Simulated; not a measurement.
## RbBr (Fm-3m): a volume series of phonon spectra

Wanted: mode Grüneisen parameters of RbBr and a free-energy fit over volumes.

Measurements to reproduce:
- volume expansion coefficient 117 1e-6/K near room temperature (given in “Descriptors for thermal expansion in solids”, 2017, arXiv:1701.03966)

Calculated with an electronic-structure code; DFT PBE, scalar-relativistic, plane waves, PAW.

The database entry behind the starting cell differs from later determinations by our own check (about 0.5 % short), so it need not match the best structure at ambient conditions.

### 1. Set-up

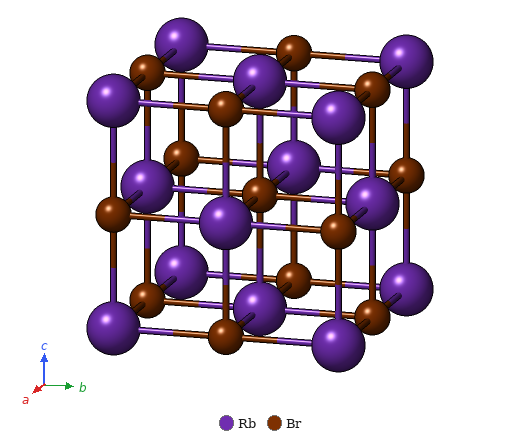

The starting structure, seen slightly off an axis (rubidium purple, bromine brown). This picture shows the conventional cell, with its axes. Some periodic images of atoms are drawn too.

### 2. A first coarse run

Before spending time, one coarse run tells the gap and the pressure of the starting cell.

File input.yaml:

```yaml
crystal:
  lattice:
    - [0.0, 3.427, 3.427]
    - [3.427, 0.0, 3.427]
    - [3.427, 3.427, 0.0]
  atoms:
    - { symbol: Rb, position: [0.0, 0.0, 0.0] }
    - { symbol: Br, position: [0.5, 0.5, 0.5] }
kpoints:
  mp_grid: { grid: [4, 4, 4] }
hamiltonian:
  xc: pbe
scf:
  occupations: { method: gaussian, width: 0.1 }
output:
  forces: true
  stress: true
  eigenvalues: true
```

Started as:

```
dft run input.yaml --threads 2 --pin off --max-ram 5120MiB --backend cpu --events-out ev --progress --plain --runs-dir out
```

Numbers of over 12 decimals in the logs are rounded to 6 here.

The program printed:

```text
Engine: dft, aarch64-unknown-linux-gnu
Pseudopotentials: kind: paw
Pseudopotential: Rb, paw, valence charge 9, recommended cutoff 420 eV (normal), Rb.paw
Pseudopotential: Br, paw, valence charge 7, recommended cutoff 420 eV (normal), Br.paw
Functional definition: PBE
  parameter kappa = 0.804
  parameter beta = 0.066725
  exchange = pbe_x(kappa = kappa, mu = beta*pi^2/3)
  correlation = pbe_c(beta = beta)
Crystal: 2 atoms, lattice volume = 80.496 Å³
Basis set: ecut = 420 eV, 1591 PW (Γ), exchange–correlation on 72×72×72 points (8 copies of the dense FFT grid, shifted against one another)
Bands: 12, of which v1, the nominal top of the filled ones, is band 8 counted from 1 (7 counted from 0)
Symmetry: 48 space group operations
Space group: Fm-3m (ITA 225), of the structure as read, at distance tolerance 4.3e-5 Å
k-points: 8 of 64
Non-local potential: Rb, projectors of the file, l = 0: 3, l = 1: 2, l = 2: 2
Non-local potential: Br, projectors of the file, l = 0: 2, l = 1: 2, l = 2: 2
PAW form: soft (Blöchl's): semilocal exchange-correlation on the pseudo side does not see the compensation charge
PAW one-centre angular grid: Rb, 110 points (default); XC on 64 Gauss nodes
PAW one-centre angular grid: Br, 110 points (default); XC on 64 Gauss nodes
Initial density: superposition of atomic densities (neutral atoms: chi_scale 0, normalization atom), corrected by the library's trained network
Initial wavefunctions: pseudopotential atomic-orbital guess
Functional: x = pbe(κ = 0.804, μ = 0.219515), c = pbe(β = 0.066725)
SCF iter   1: F=—  HF=-6054.052847 eV  |F-HF|=—  |Δ(HF+E_count)|=         —  Δρ=1.70e-4  dr2=1.96e-5  ethr=1.77e-3  ⟨swp⟩=8.4  Hψ=684  notcnv=0
preconditioner: auto → none  [insulator: Δε(μ)=4.357 eV  Ē_g=13.343 eV  σ=0.100 eV  W_gap=1.00  n_scr=14 (ndim 8)  ℏωp=15.5 eV  f_vac=0.082  D(μ)=0.00/eV (n_scr^D=0)  ε∞_Penn≈2.3]
SCF iter   2: F=—  HF=-6054.053085 eV  |F-HF|=—  |Δ(HF+E_count)|=   2.38e-4  Δρ=1.49e-4  dr2=3.23e-5  ethr=1.22e-7  ⟨swp⟩=4.0  Hψ=319  notcnv=0
SCF iter   3: F=—  HF=-6054.053089 eV  |F-HF|=—  |Δ(HF+E_count)|=   4.02e-6  Δρ=4.78e-5  dr2=1.12e-6  ethr=1.22e-7  ⟨swp⟩=2.0  Hψ=152  notcnv=0
SCF iter   4: F=—  HF=-6054.053097 eV  |F-HF|=—  |Δ(HF+E_count)|=   7.70e-6  Δρ=3.71e-5  dr2=1.74e-6  ethr=7.01e-9  ⟨swp⟩=2.0  Hψ=152  notcnv=0
iter 5 did not close the SCF: its close was put off for the readings that it lacked (scf_convergence_deferred on its scf_iter line)
SCF iter   5: F=-6054.053096 eV  HF=-6054.053096 eV  |F-HF|=6.59e-8  |Δ(HF+E_count)|=   2.70e-7  Δρ=8.73e-6  dr2=9.99e-8  ethr=7.01e-9  ⟨swp⟩=2.0  Hψ=144  notcnv=0
SCF iter   6: F=-6054.053096 eV  HF=-6054.053096 eV  |F-HF|=2.35e-9  |Δ(HF+E_count)|=   1.63e-8  Δρ=1.81e-6  dr2=3.90e-9  ethr=6.25e-10  ⟨swp⟩=3.5  Hψ=438  notcnv=0
SCF 1 converged in 6 iterations: F = -6054.053096 eV  dr2 = 3.90e-9
  greatest PAW one-centre occupation: 0.973 electrons in one spin orbital (limit 2), on the Rb atom at site 0 (counted from 0), in its partial waves of l = 0
SCF converged after 6 iterations
Free energy (F): -6054.053096 eV
Harris-Foulkes:  -6054.053096 eV  (|F-HF|=2.35e-9)
Internal energy: -6054.053096 eV  (E = F + TS)
E sigma→0 (E₀):  -6054.053096 eV
Fermi energy:    3.403690 eV
--- Per-component energies (eV) ---
  E_band       = -107.157617
  E_kinetic    = 327.417865
  E_local      = -799.832866  (includes V_loc(G=0)·N_el)
  E_nonlocal   = 243.417140
  E_hartree    = 206.211982
  E_xc         = -396.355108
  E_vxc        = -242.075710  (∫ρ·V_xc dr)
  E_paw        = -4864.572659  (= ΣΔE_a)
  E_vpaw       = -48.507249  (= ΣTr[D̂ρ^β])
  E_aug_tail   = -0.000001  (compensation charges beyond the density's cutoff)
  E_ewald      = -770.339449
  E_smearing   = -0.000000  (= −TS)
  E_closure    = 0.000000  (closes the sum)
  Σ components = -6054.053096   (vs F -6054.053096, Δ=0.00e0)
--- Forces (eV/Å), atoms counted from 1 ---
  atom   1  Rb    -0.00000000     0.00000000    -0.00000000
  atom   2  Br     0.00000000     0.00000000     0.00000000
  max |Σ_I F_I| component: 2.04e-30 eV/Å
--- Stress (GPa, compression-positive) ---
        1.003090      -0.000000       0.000000
        0.000000       1.003090      -0.000000
       -0.000000      -0.000000       1.003090
  P = ⅓ Tr σ = 1.0031 GPa (10.031 kbar)
--- Band table (eV; the first three rows and the last of 8) ---
  k-point 0: bands = [... 4 lower, -7.2698, 1.2201, 1.2201, 1.2201, 5.5848, 8.5028, 8.5028, 8.5028]
  k-point 1: bands = [... 4 lower, -7.2457, 0.6604, 1.0355, 1.0355, 6.8536, 8.3697, 9.2234, 9.2234]
  k-point 2: bands = [... 4 lower, -7.2219, 0.2330, 0.8661, 0.8661, 8.0351, 8.9402, 10.7099, 10.7099]
  k-point 7: bands = [... 4 lower, -7.2512, 0.7284, 0.8734, 0.8734, 8.3030, 8.3030, 9.4865, 9.8403]
```

Wall time 1.1 s (2 threads of Arm Neoverse V1, shared host); peak memory 0.29 GiB.

A gap read on the k-mesh alone can miss the band edges.

This step gave:

```yaml
pressure: 1.003 GPa
gap_on_the_k_mesh: 4.365 eV
volume_per_atom: 40.25 Å³
```

The start is under 1.0 GPa at this level and looks like an insulator or semiconductor on this mesh.

### 3. Relaxation

The vibrations must be taken about the equilibrium of this functional, not about the starting cell, so the structure is relaxed.

input.yaml, the sections that differ from step 2:

```yaml
kpoints:
  mp_grid: { grid: [6, 6, 6] }
scf:
  occupations: { method: gaussian, width: 0.02 }
relax:
  adjacent_minimum: "off"
  f_tol: 0.005
  max_steps: 80
  cell: { stress_tol: 0.05 }
# crystal, hamiltonian, output: as in step 2
```

The program printed:

```text
[...]
Crystal: 2 atoms, lattice volume = 80.496 Å³
Basis set: ecut = 420 eV, 1591 PW (Γ), exchange–correlation on 72×72×72 points (8 copies of the dense FFT grid, shifted against one another)
Bands: 12, of which v1, the nominal top of the filled ones, is band 8 counted from 1 (7 counted from 0)
Symmetry: 48 space group operations
[...]
k-points: 16 of 216
[...]
SCF iter   1: F=—  HF=-6054.053069 eV  |F-HF|=—  |Δ(HF+E_count)|=         —  Δρ=2.24e-4  dr2=6.14e-5  ethr=1.77e-3  ⟨swp⟩=8.2  Hψ=1386  notcnv=0
[...]
SCF iter   6: F=-6054.053341 eV  HF=-6054.053341 eV  |F-HF|=5.18e-11  |Δ(HF+E_count)|=   5.05e-9  Δρ=1.29e-7  dr2=1.99e-11  ethr=2.96e-12  ⟨swp⟩=1.8  Hψ=595  notcnv=0
SCF 1 converged in 6 iterations: F = -6054.053341 eV  dr2 = 1.99e-11
[...]
relax step   1: F+E_penalty+E_count = -6054.05334143 eV  Δ(F+E_penalty+E_count) = +0.000e0 eV  max|allowed force component| = 8.875e-30 eV/Å  Δτ_max = 0.0000 Å  P = +1.001 GPa  Ω = 80.496 Å³  (6 SCF iters, dr2 threshold 1.00e-7 eV, accepted)
Crystal: 2 atoms, lattice volume = 83.078 Å³
Basis set: ecut = 420 eV, 1639 PW (Γ), exchange–correlation on 72×72×72 points (8 copies of the dense FFT grid, shifted against one another)
[...]
iter 1 solved again at ethr=4.31e-6 eV; its pass at ethr=3.10e-3 eV (dr2=6.90e-4 eV) is discarded
[...]
SCF iter   5: F=-6054.065363 eV  HF=-6054.065363 eV  |F-HF|=3.17e-8  |Δ(HF+E_count)|=   3.40e-7  Δρ=3.73e-6  dr2=1.20e-8  ethr=1.25e-9  ⟨swp⟩=7.0  Hψ=1018  notcnv=0
SCF 2 converged in 5 iterations: F = -6054.065363 eV  dr2 = 1.20e-8
relax step   2: F+E_penalty+E_count = -6054.06536269 eV  Δ(F+E_penalty+E_count) = -1.202e-2 eV  max|allowed force component| = 5.128e-30 eV/Å  Δτ_max = 0.0000 Å  P = +0.514 GPa  Ω = 83.078 Å³  energy of the carried Pulay correction = -7.291e-5 eV  (5 SCF iters, dr2 threshold 2.00e-7 eV, accepted)
Crystal: 2 atoms, lattice volume = 85.990 Å³
Basis set: ecut = 420 eV, 1687 PW (Γ), exchange–correlation on 72×72×72 points (8 copies of the dense FFT grid, shifted against one another)
[...]
SCF iter   5: F=-6054.070363 eV  HF=-6054.070363 eV  |F-HF|=3.77e-8  |Δ(HF+E_count)|=   4.01e-7  Δρ=4.00e-6  dr2=1.43e-8  ethr=1.25e-9  ⟨swp⟩=6.9  Hψ=1029  notcnv=0
SCF 3 converged in 5 iterations: F = -6054.070363 eV  dr2 = 1.43e-8
relax step   3: F+E_penalty+E_count = -6054.07036337 eV  Δ(F+E_penalty+E_count) = -5.001e-3 eV  max|allowed force component| = 5.489e-30 eV/Å  Δτ_max = 0.0000 Å  P = +0.060 GPa  Ω = 85.990 Å³  energy of the carried Pulay correction = -1.524e-4 eV  (5 SCF iters, dr2 threshold 2.00e-7 eV, accepted)
[...]
relax step   4: F+E_penalty+E_count = -6054.07043286 eV  Δ(F+E_penalty+E_count) = -6.949e-5 eV  max|allowed force component| = 5.982e-30 eV/Å  Δτ_max = 0.0000 Å  P = +0.004 GPa  Ω = 86.390 Å³  energy of the carried Pulay correction = -1.631e-4 eV  (4 SCF iters, dr2 threshold 9.00e-9 eV, accepted)
[...]
SCF iter   1: F=—  HF=-6054.070554 eV  |F-HF|=—  |Δ(HF+E_count)|=         —  Δρ=2.42e-5  dr2=8.77e-8  ethr=3.10e-6  ⟨swp⟩=3.2  Hψ=1891  notcnv=0
eigensolver tolerance schedule: the retry pair's looser diagonalisation over-reported the residual by 5660.70 of it (diagonalisation noise at an unbounded share of the residual, at the tolerance the schedule requests for it); recorded, not acted on — ethr = c·dr2/N_el stays at c = 1.0e-1
[...]
SCF iter   2: F=—  HF=-6054.070561 eV  |F-HF|=—  |Δ(HF+E_count)|=   6.59e-6  Δρ=1.27e-5  dr2=1.98e-8  ethr=5.48e-10  ⟨swp⟩=3.6  Hψ=456  notcnv=0
[...]
SCF iter   5: F=-6054.070561 eV  HF=-6054.070561 eV  |F-HF|=4.55e-12  |Δ(HF+E_count)|=  6.37e-12  Δρ=1.82e-7  dr2=1.18e-11  ethr=1.00e-12  ⟨swp⟩=7.2  Hψ=1016  notcnv=0
SCF 5 converged in 5 iterations: F = -6054.070561 eV  dr2 = 1.18e-11
relax step   5: F+E_penalty+E_count = -6054.07056089 eV  Δ(F+E_penalty+E_count) = -1.280e-4 eV  max|allowed force component| = 3.476e-30 eV/Å  Δτ_max = 0.0000 Å  P = +0.003 GPa  Ω = 86.390 Å³  stress off target by 2.59e-3 GPa  SCF on the basis re-selected at this cell (its energy is not comparable with the rows above)  (5 SCF iters)
basis re-selected at this cell: Δ(F+E_penalty+E_count) = -1.280e-4 eV, ΔP = -0.002 GPa vs the last step (what re-selecting the basis moved, of the pressure what is left beyond the Pulay correction that the steps carried, after the strain that the cell walked since its last selection, with what the two solves' SCF thresholds leave and, on support functions, any second-order correction that the steps lacked; it is no m [...]
SCF converged after 5 iterations
Free energy (F): -6054.070561 eV
[...]
Internal energy: -6054.070561 eV  (E = F + TS)
E sigma→0 (E₀):  -6054.070561 eV
Fermi energy:    2.859571 eV
[...]
--- Stress (GPa, compression-positive) ---
        0.002595      -0.000000      -0.000000
       -0.000000       0.002595      -0.000000
       -0.000000      -0.000000       0.002595
  P = ⅓ Tr σ = 0.0026 GPa (0.026 kbar)
--- Band table (eV; the first three rows and the last of 16) ---
  k-point 0: bands = [... 4 lower, -7.8744, 0.7640, 0.7640, 0.7640, 4.9550, 8.0185, 8.0185, 8.0185]
  k-point 1: bands = [... 4 lower, -7.8668, 0.4975, 0.6859, 0.6859, 5.5488, 7.8743, 8.3236, 8.3236]
  k-point 2: bands = [... 4 lower, -7.8516, 0.0713, 0.5383, 0.5383, 6.7661, 7.9377, 9.1701, 9.1701]
  k-point 15: bands = [... 4 lower, -7.8797, 0.3694, 0.4042, 0.5157, 7.0712, 8.3332, 8.5713, 9.4259]
--- Relaxed structure (4 steps of the walk, 4 accepted, 1 SCFs on fresh bases) ---
  F+E_penalty+E_count = -6054.07056089 eV   max|allowed force component| = 3.476e-30 eV/Å   (the final SCF, on the basis selected at the relaxed cell)
  cell:  # Å, volume = 86.3895 Å³
    - [0, 3.508679, 3.508679]
    - [3.508679, 0, 3.508679]
    - [3.508679, 3.508679, 0]
  atoms:
    - { symbol: Rb, position: [0, 0, 0] }
    - { symbol: Br, position: [0.5, 0.5, 0.5] }
```

Elapsed: 3.6 s, on 2 threads; peak memory 0.32 GiB.

Step by step:

| step | energy less that of the first step (eV) | largest force component (eV/Å) | pressure (GPa) | volume (Å³) |
| --- | --- | --- | --- | --- |
| 1 | 0.0000 | 0.0000 | 1.00 | 80.50 |
| 2 | -0.0120 | 0.0000 | 0.51 | 83.08 |
| 3 | -0.0170 | 0.0000 | 0.06 | 85.99 |
| 4 | -0.0171 | 0.0000 | 0.00 | 86.39 |
| 5* | -0.0172 | 0.0000 | 0.00 | 86.39 |

Relaxation steps marked * repeat the geometry before them on a plane-wave basis chosen anew for their cell, so energy and pressure can jump there.

The run keeps the 48 symmetry operations that it works with, so distortions that break them were not tested.

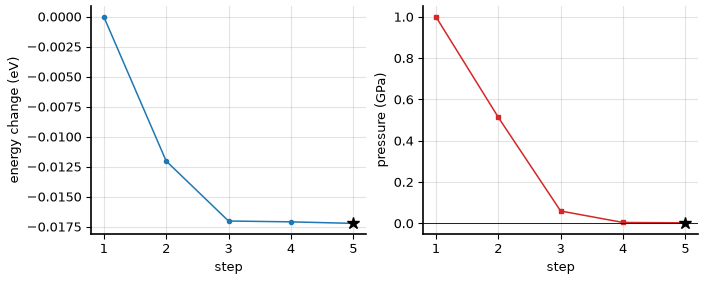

Energy and pressure along the relaxation. Stars mark steps on a basis chosen anew.

| conventional cell, symmetrised | before | after | change |
| --- | --- | --- | --- |
| a (Å) | 6.854 | 7.017 | +2.4 % |
| b (Å) | 6.854 | 7.017 | +2.4 % |
| c (Å) | 6.854 | 7.017 | +2.4 % |
| volume (Å³/atom) | 40.25 | 43.19 | +7.3 % |

The relaxed structure:

```
Rb Br
1.0
     0.00000    3.50868    3.50868
     3.50868    0.00000    3.50868
     3.50868    3.50868    0.00000
Rb Br
1 1
Direct
  0.00000 0.00000 0.00000
  0.50000 0.50000 0.50000
```

This step gave:

```
pressure          : 0.002595 GPa
gap on the k-mesh : 4.191 eV
volume per atom   : 43.19 Å³
```

The relaxation ends with a pressure of 0.00 GPa.

### 4. Relaxing to small residual forces and stress

The relaxation is repeated with tighter thresholds on force and stress, since phonons are sensitive to what is left; a change of mesh or smearing in the input moves the cell too.

File input.yaml:

```yaml
crystal:
  lattice:
    - [0.0, 3.5086791881, 3.5086791881]
    - [3.5086791881, 0.0, 3.5086791881]
    - [3.5086791881, 3.5086791881, 0.0]
  atoms:
    - { symbol: Rb, position: [0.0, 0.0, 0.0] }
    - { symbol: Br, position: [0.5, 0.5, 0.5] }
kpoints:
  mp_grid: { grid: [8, 8, 8] }
hamiltonian:
  xc: pbe
scf:
  occupations: { method: fixed }
output:
  forces: true
  stress: true
  eigenvalues: true
relax:
  adjacent_minimum: "off"
  f_tol: 0.001
  max_steps: 60
  cell: { stress_tol: 0.01 }
```

The program printed:

```text
[...]
Crystal: 2 atoms, lattice volume = 86.390 Å³
Basis set: ecut = 420 eV, 1687 PW (Γ), exchange–correlation on 72×72×72 points (8 copies of the dense FFT grid, shifted against one another)
Bands: 12, of which v1, the nominal top of the filled ones, is band 8 counted from 1 (7 counted from 0)
Symmetry: 48 space group operations
[...]
k-points: 29 of 512
[...]
k-point 28: bands = [... 4 lower, -7.8632, 0.3388, 0.4362, 0.4362, 7.7671, 7.7671, 8.7336, 9.0936]
--- Relaxed structure (1 steps of the walk, 1 accepted, 1 SCFs on fresh bases) ---
[...]
cell:  # Å, volume = 86.3895 Å³
    - [0.0, 3.5086791881, 3.5086791881]
    - [3.5086791881, 0.0, 3.5086791881]
    - [3.5086791881, 3.5086791881, 0.0]
  atoms:
    - { symbol: Rb, position: [0.0, 0.0, 0.0] }
    - { symbol: Br, position: [0.5, 0.5, 0.5] }
[key lines of the parts left out:]
SCF converged after 5 iterations
Free energy (F): -6054.070563 eV
Fermi energy:    0.764038 eV
P = ⅓ Tr σ = 0.0026 GPa (0.026 kbar)
```

Elapsed: 2.5 s, on 2 threads; peak memory 0.34 GiB; 4.7 s of CPU time.

Little changed from the start: no atom moved by 0.005 Å and no cell edge by 0.1 %.

This step gave:

| Item | Value |
| --- | --- |
| pressure | 0.002574 GPa |

The residual pressure is 0.0026 GPa, small enough for phonons.

(Part 1 of 3 ends here.)

[Logs are printed without paths, hosts, clocks, repeated set-up lines and the standing remarks that a program may print on its own settings, such as how far it seeks lower states.]

[Hosts, paths, dates, database ids (printed as entryN), source tags and the programs' standing remarks are cut or masked in the printed files.]

[A step with changed settings may run another functional than the one named; its input shows which.]

[Of the runs on displaced cells, only some may be shown.]
